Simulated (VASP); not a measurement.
# A VASP study of Bismuth (r2SCAN): structure first, properties next, part 3 of 4

How well does r2SCAN reproduce what experiment finds for Bismuth? The cell is relaxed first, and properties follow on it. The start is a cell from a database of measured crystal structures.

VASP 6.6.1, plane waves and PAW; the level of theory is named at each step.

So far. Step 3 (Second relaxation): It ends with a largest force of 0.004 eV/Å and a pressure of 0.00 GPa. The volume moved by only 0.09 %, so the volume is settled. Step 4 (Single point with fields (r2SCAN)): In this run the pressure is -0.01 GPa, small enough to go on. The relaxed cell has a = 4.549, c = 12.157 Å (conventional setting).

**5. Bands along the symmetry lines (r2SCAN)**

Level of this step: r2SCAN; plane waves and PAW (Bi_d) (VASP).

The mesh alone shows little of the dispersion and can miss band extrema, so KPOINTS_OPT adds a path through the symmetry points after the self-consistent cycle.

File INCAR:

```
SYSTEM = Bi
PREC = Accurate
ENCUT = 400
EDIFF = 1E-06
NELM = 100
ISMEAR = 1
SIGMA = 0.2
LREAL = .FALSE.
ALGO = Normal
METAGGA = R2SCAN
LASPH = .TRUE.
NBANDS = 27
LORBIT = 11
LWAVE = .FALSE.
LCHARG = .FALSE.
KPAR = 2
```

File POSCAR:

```
Bi
1.0
    2.2746709244      1.3132818706      4.0522236096
   -2.2746709244      1.3132818706      4.0522236096
    0.0000000000     -2.6265637410      4.0522236096
Bi
2
Direct
    0.2323662335      0.2323662335      0.2323662335
    0.7676337665      0.7676337665      0.7676337665
```

File KPOINTS:

```
Automatic mesh
0
Gamma
7 7 7
0 0 0
```

File KPOINTS_OPT:

```
Line mode
16
Line-mode
Reciprocal
  0.00000000   0.00000000   0.00000000 GAMMA
  0.50000000   0.00000000   0.00000000 L

  0.50000000   0.00000000   0.00000000 L
  0.50000000   0.23668920  -0.23668920 B1

  0.76331080   0.50000000   0.23668920 B
  0.50000000   0.50000000   0.50000000 Z

  0.50000000   0.50000000   0.50000000 Z
  0.00000000   0.00000000   0.00000000 GAMMA

  0.00000000   0.00000000   0.00000000 GAMMA
  0.36834460   0.00000000  -0.36834460 X

  0.63165540   0.36834460   0.00000000 Q
  0.50000000   0.50000000   0.00000000 F

  0.50000000   0.50000000   0.00000000 F
  0.63165540   0.63165540   0.23668920 P1

  0.63165540   0.63165540   0.23668920 P1
  0.50000000   0.50000000   0.50000000 Z

  0.50000000   0.00000000   0.00000000 L
  0.76331080   0.36834460   0.36834460 P
```

Potentials, in the order of the species: Bi_d (PBE family, release 64).

Command:

```console
> mpirun -np 2 vasp_std
```

The program printed:

```text
[... set-up lines as in an earlier step ...]
 entering main loop
       N       E                     dE             d eps       ncg     rms          rms(c)
DAV:   1     0.191185888966E+03    0.19119E+03   -0.13792E+04  2384   0.114E+03
DAV:   2    -0.946748296261E+02   -0.28586E+03   -0.27573E+03  2403   0.350E+02
DAV:   3    -0.122850594117E+03   -0.28176E+02   -0.27899E+02  2829   0.123E+02
DAV:   4    -0.123881564039E+03   -0.10310E+01   -0.10300E+01  3132   0.256E+01
DAV:   5    -0.123911925146E+03   -0.30361E-01   -0.30359E-01  3328   0.392E+00    0.145E+00
DAV:   6    -0.117012136641E+03    0.68998E+01   -0.17101E+00  2748   0.166E+01    0.958E-01
DAV:   7    -0.117013214073E+03   -0.10774E-02   -0.22204E-02  3047   0.127E+00    0.644E-01
DAV:   8    -0.117020843538E+03   -0.76295E-02   -0.47943E-02  2945   0.194E+00    0.176E-01
DAV:   9    -0.117019422190E+03    0.14213E-02   -0.44628E-03  2980   0.709E-01    0.747E-02
DAV:  10    -0.117019211082E+03    0.21111E-03   -0.16478E-03  3077   0.458E-01    0.256E-02
DAV:  11    -0.117019203168E+03    0.79138E-05   -0.84361E-05  3239   0.894E-02    0.129E-02
DAV:  12    -0.117019202464E+03    0.70459E-06   -0.20797E-05  2998   0.384E-02    0.215E-03
DAV:  13    -0.117019202794E+03   -0.33072E-06   -0.14210E-06  2133   0.727E-03
   1 F= -.11701920E+03 E0= -.11701933E+03  d E =0.393495E-03
 Start KPOINTS_OPT (optional k-point list driver)
k-point batch [1-44\144]
       N       E                     dE             ncg
DAV:   1    -0.120447625296E+04   -0.28581E+05     2384
DAV:   2    -0.138971765792E+05   -0.12693E+05     2433
DAV:   3    -0.151540762281E+05   -0.12569E+04     2746
DAV:   4    -0.151988477930E+05   -0.44772E+02     3087
DAV:   5    -0.152000292736E+05   -0.11815E+01     3225
DAV:   6    -0.152000577219E+05   -0.28448E-01     3419
DAV:   7    -0.152000581987E+05   -0.47675E-03     3259
DAV:   8    -0.152000582104E+05   -0.11722E-04     2823
DAV:   9    -0.152000582111E+05   -0.64386E-06     1729
[...]
k-point batch [133-144\144]
       N       E                     dE             ncg
DAV:   1     0.239195979859E+05   -0.97224E+04      648
DAV:   2     0.204705560853E+05   -0.34490E+04      648
DAV:   3     0.201241382057E+05   -0.34642E+03      757
DAV:   4     0.201118075978E+05   -0.12331E+02      888
DAV:   5     0.201114270849E+05   -0.38051E+00      912
DAV:   6     0.201114209954E+05   -0.60895E-02      934
DAV:   7     0.201114208390E+05   -0.15636E-03      920
DAV:   8     0.201114208363E+05   -0.27187E-05      749
DAV:   9     0.201114208361E+05   -0.22414E-06      528
```

It took 8.7 min on 2 MPI ranks of AMD EPYC 7R43, shared host; peak memory 0.34 GiB.

From OUTCAR (step 5):

```text
   k-points           NKPTS =     44   k-points in BZ     NKDIM =     44   number of bands    NBANDS=     27

   NELECT =      30.0000    total number of electrons

 E-fermi :   5.9131

 k-point     1 :       0.0000    0.0000    0.0000
  band No.  band energies     occupation
    ...
     11      -7.6242      2.00000
     12      -1.8407      2.00000
     13       4.2523      2.00000
     14       4.6305      2.00000
     15       4.6305      2.00000
     16       8.3236     -0.00000
     17       8.8817     -0.00000
     18       8.8817     -0.00000
     19      12.0402      0.00000
     20      12.2260      0.00000
    ...

  Total       -0.0099574     -0.0099574      0.0184538     -0.0000000      0.0000000      0.0000000
  in kB       -0.2196511     -0.2196511      0.4070755     -0.0000000      0.0000000      0.0000000
  external PRESSURE =      -0.0107422 kB  Pullay stress =       0.0000000 kB

 POSITION                                       TOTAL-FORCE (eV/Angst)
 -----------------------------------------------------------------------------------
      0.00000      0.00000      2.82480         0.000000     -0.000000     -0.002420
      0.00000      0.00000      9.33187         0.000000      0.000000      0.002420
 -----------------------------------------------------------------------------------
    total drift:                                0.000000     -0.000000      0.000000

  FREE ENERGIE OF THE ION-ELECTRON SYSTEM (eV)
  ---------------------------------------------------
  free  energy   TOTEN  =      -117.0192027942 eV

  energy  without entropy=     -117.0195962890  energy(sigma->0) =     -117.01933396

[... 8 parts as in an earlier step ...]

[... 8 further parts left out ...]
```

The k-mesh is coarse for a metal. Spin-orbit coupling is off here; with elements this heavy it splits and shifts levels by tenths of an eV or more.

Numbers from this step:

```yaml
bands: 27
pressure: -0.001074 GPa
metallic: yes
```

The electronic bands at the labelled points (eV, zero at the Fermi level; # counts the bands kept):

| point | #1 | #2 | #3 | #4 | #5 | #6 | #7 | #8 |
| --- | --- | --- | --- | --- | --- | --- | --- | --- |
| Γ | -7.75 | -1.66 | -1.28 | -1.28 | 2.41 | 2.97 | 2.97 | 6.13 |
| L | -10.83 | -1.63 | -1.41 | -0.32 | -0.11 | 0.67 | 1.25 | 7.78 |
| B1 | -10.56 | -4.16 | -4.02 | -0.65 | 0.96 | 5.15 | 5.17 | 6.29 |
| jump to B | -10.56 | -4.16 | -4.02 | -0.65 | 0.96 | 5.15 | 5.17 | 6.29 |
| Z | -10.13 | -0.81 | -0.71 | -0.71 | 0.87 | 0.87 | 0.93 | 7.25 |
| Γ | -7.75 | -1.66 | -1.28 | -1.28 | 2.41 | 2.97 | 2.97 | 6.13 |
| X | -10.62 | -4.42 | -2.56 | -2.55 | 2.97 | 3.12 | 5.20 | 5.92 |
| jump to Q | -10.62 | -4.42 | -2.56 | -2.55 | 2.97 | 3.12 | 5.20 | 5.92 |
| F | -9.84 | -4.72 | -3.12 | -2.95 | 2.56 | 4.96 | 5.71 | 6.79 |
| P1 | -10.24 | -4.50 | -2.53 | -2.42 | 2.76 | 3.60 | 5.05 | 5.97 |
| Z | -10.13 | -0.81 | -0.71 | -0.71 | 0.87 | 0.87 | 0.93 | 7.25 |
| jump to L | -10.83 | -1.63 | -1.41 | -0.32 | -0.11 | 0.67 | 1.25 | 7.78 |
| P | -10.24 | -4.50 | -2.53 | -2.42 | 2.76 | 3.60 | 5.05 | 5.97 |

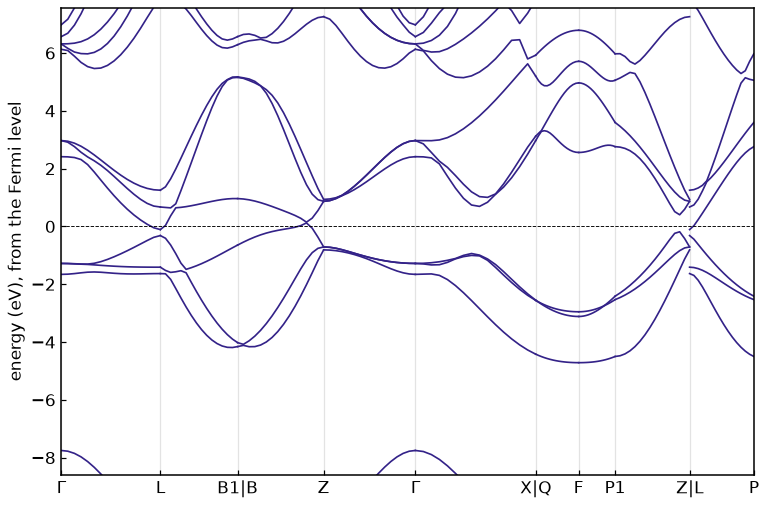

Electronic bands along the path.

There is no gap at this level.

**6. Density of states (r2SCAN)**

Here the states are counted by energy and projected on the atoms. The mesh is finer than in the run before.

INCAR: that of step 5 with these lines changed.

```diff
@@ -5,3 +5,3 @@
 NELM = 100
-ISMEAR = 1
+ISMEAR = -5
 SIGMA = 0.2
@@ -16 +16,2 @@
 KPAR = 2
+NEDOS = 2001
```

POSCAR is that of step 5.

File KPOINTS:

```
Automatic mesh
0
Gamma
11 11 11
0 0 0
```

Command:

```console
> mpirun -np 2 vasp_std
```

The program printed:

```text
[... set-up lines as in an earlier step ...]
 entering main loop
       N       E                     dE             d eps       ncg     rms          rms(c)
DAV:   1     0.190188944439E+03    0.19019E+03   -0.13822E+04  7924   0.115E+03
DAV:   2    -0.949596689740E+02   -0.28515E+03   -0.27541E+03  8091   0.349E+02
DAV:   3    -0.122839982867E+03   -0.27880E+02   -0.27627E+02  9287   0.122E+02
DAV:   4    -0.123863536527E+03   -0.10236E+01   -0.10226E+01 10515   0.255E+01
DAV:   5    -0.123892945435E+03   -0.29409E-01   -0.29414E-01 11063   0.386E+00    0.147E+00
DAV:   6    -0.116995862986E+03    0.68971E+01   -0.17111E+00  9215   0.166E+01    0.966E-01
DAV:   7    -0.116997084693E+03   -0.12217E-02   -0.22239E-02 10021   0.127E+00    0.650E-01
DAV:   8    -0.117004961930E+03   -0.78772E-02   -0.48954E-02  9793   0.197E+00    0.178E-01
DAV:   9    -0.117003498067E+03    0.14639E-02   -0.45277E-03  9926   0.712E-01    0.771E-02
DAV:  10    -0.117003261334E+03    0.23673E-03   -0.17443E-03 10265   0.473E-01    0.261E-02
DAV:  11    -0.117003254703E+03    0.66313E-05   -0.81017E-05 10668   0.851E-02    0.142E-02
DAV:  12    -0.117003252975E+03    0.17275E-05   -0.23566E-05  9863   0.437E-02    0.250E-03
DAV:  13    -0.117003253366E+03   -0.39032E-06   -0.15459E-06  7294   0.783E-03
   1 F= -.11700325E+03 E0= -.11700325E+03  d E =0.000000E+00
 -----------------------------------------------------------------------------
|                                                                             |
|           W    W    AA    RRRRR   N    N  II  N    N   GGGG   !!!           |
|           W    W   A  A   R    R  NN   N  II  NN   N  G    G  !!!           |
|           W    W  A    A  R    R  N N  N  II  N N  N  G       !!!           |
|           W WW W  AAAAAA  RRRRR   N  N N  II  N  N N  G  GGG   !            |
|           WW  WW  A    A  R   R   N   NN  II  N   NN  G    G                |
|           W    W  A    A  R    R  N    N  II  N    N   GGGG   !!!           |
|                                                                             |
|     Tetrahedron method does not include variations of the Fermi             |
|     occupations, so forces and stress will be inaccurate. We suggest        |
|     using a different smearing scheme ISMEAR = 1 or 2 for metals in         |
|     relaxations.                                                            |
|                                                                             |
 -----------------------------------------------------------------------------
```

Elapsed: 9.5 min, on 2 MPI ranks; peak memory 0.48 GiB.

Parts of OUTCAR (step 6):

```text
   k-points           NKPTS =    146   k-points in BZ     NKDIM =    146   number of bands    NBANDS=     27

   NELECT =      30.0000    total number of electrons

 E-fermi :   5.9270

 k-point     1 :       0.0000    0.0000    0.0000
  band No.  band energies     occupation
    ...
     11      -7.6209      2.00000
     12      -1.8363      2.00000
     13       4.2579      2.00000
     14       4.6334      2.00000
     15       4.6334      2.00000
     16       8.3233      0.00000
     17       8.8828      0.00000
     18       8.8828      0.00000
     19      12.0441      0.00000
     20      12.2271      0.00000
    ...

  Total        0.0078909      0.0078909      0.1492767      0.0000000      0.0000000      0.0000000
  in kB        0.1740676      0.1740676      3.2929218      0.0000000      0.0000000      0.0000000
  external PRESSURE =       1.2136857 kB  Pullay stress =       0.0000000 kB

 POSITION                                       TOTAL-FORCE (eV/Angst)
 -----------------------------------------------------------------------------------
      0.00000      0.00000      2.82480         0.000000      0.000000      0.015860
      0.00000      0.00000      9.33187         0.000000     -0.000000     -0.015860
 -----------------------------------------------------------------------------------
    total drift:                                0.000000     -0.000000      0.000000

  FREE ENERGIE OF THE ION-ELECTRON SYSTEM (eV)
  ---------------------------------------------------
  free  energy   TOTEN  =      -117.0032533656 eV

  energy  without entropy=     -117.0032533656  energy(sigma->0) =     -117.00325337

[... 6 parts as in an earlier step ...]

[... 10 further parts left out ...]
```

With tetrahedra the forces and stress of a metal are not exact derivatives of the energy.

Numbers from this step:

```yaml
irreducible_k_points: 146
free_energy_toten: -117.0033 eV
fermi_energy: 5.927 eV
pressure: 0.1214 GPa
dos_at_the_fermi_level: 0.002893 states/eV/cell
```

The density of states has structure finer than the step of the table below, so its rows give means over 2 eV, whole bins alone (the curve runs from -12.0 to 6.92 eV). Peaks (eV: height): total -11.6: 1.99, -1.8: 1.92, 2.7: 2.04, 5.4: 1.95; Bi p -1.4: 0.899, 1.1: 0.765, 2.7: 0.823, 3.4: 0.699; Bi s -11.6: 1.37, -10.1: 1.36; Bi d 2.7: 0.106, 4.0: 0.0675, 5.3: 0.148, 6.1: 0.129.

States under -12.0 eV and over 6.9 eV are left out. The density of states by energy, zero at the Fermi level; means over each step; values in states/eV/cell:

```csv
energy (eV),total,Bi p,Bi s,Bi d
-10,0.892,0.0212,0.651,0.00484
-8,0.108,0.00227,0.0863,1.5e-4
-6,0,0,0,0
-4,0.838,0.343,0.0111,0.00623
-2,1.78,0.814,0.0464,0.0234
0,0.684,0.298,0.0426,0.0145
2,1.46,0.638,0.0540,0.0530
4,1.11,0.525,0.0177,0.0486
```

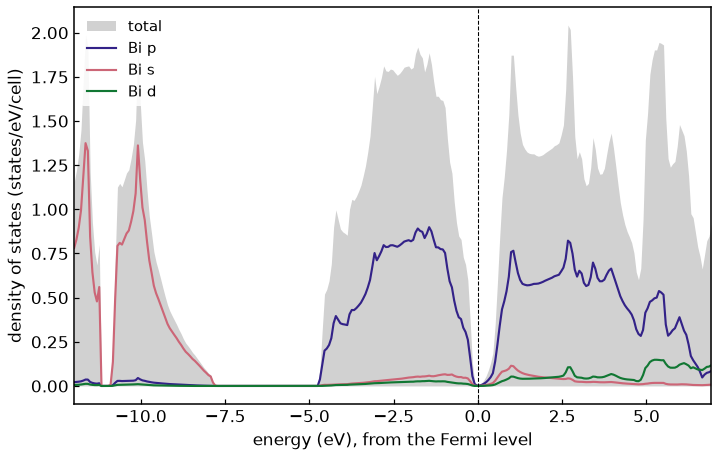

Density of states, plotted against energy.

The finer mesh and the other smearing move the Fermi level by +0.01 eV from the 7×7×7 run, a small shift, which tests the Fermi level alone. Of the states within 0.3 eV of the Fermi level, the largest shares in the PAW spheres are Bi p 43 % and Bi s 7 %. The rest lies in smaller channels or between the spheres.

(Continued in part 4 of 4.)

[Lines on the potential files, build, host, timing and source positions are cut from VASP's logs without a mark.]

[Logs are printed without paths, hosts, clocks, repeated set-up lines and the standing remarks that a program may print on its own settings, such as how far it seeks lower states.]

[Hosts, paths, dates, database ids (printed as entryN), source tags and the programs' standing remarks are cut or masked in the printed files.]

[A measured line is paired with the nearest computed mode of its activity, which favours agreement.]

[In band tables of VASP the shares of atoms and orbitals are scaled to a sum of 1 inside the atoms' spheres.]
